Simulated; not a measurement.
# How phonons limit the conductivity of La₃In

La₃In in the cubic space group Pm3̄m; a = 4.964 Å. Computed with PBEsol: phonons by linear response on 2 × 2 × 2 wavevectors and couplings interpolated to an 8 × 8 × 8 mesh, at the computed lattice constants.

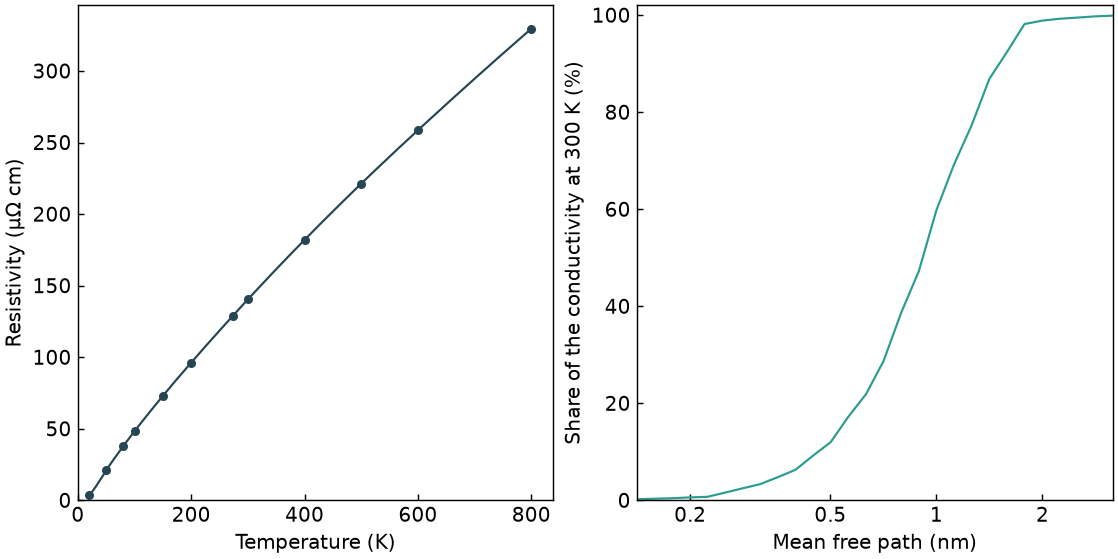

At 300 K scattering by phonons gives 140 μΩ cm. At 300 K electrons with mean free paths under 0.91 nm carry half of the current; wires thinner than that conduct clearly worse than the bulk. Between the two finest meshes of electron states the value at 300 K still changes by 4 %. Impurities, defects and surfaces, which add to the resistivity of a real sample, are left out.

Run time: 3.7 min on 8 threads of Arm Neoverse V2, shared host (DFPT phonons and electron-phonon coupling, PBEsol, La3In, 4 atoms, k-mesh 6×6×6, cutoff 420 eV, q-mesh 2×2×2, dense mesh 8×8×8).
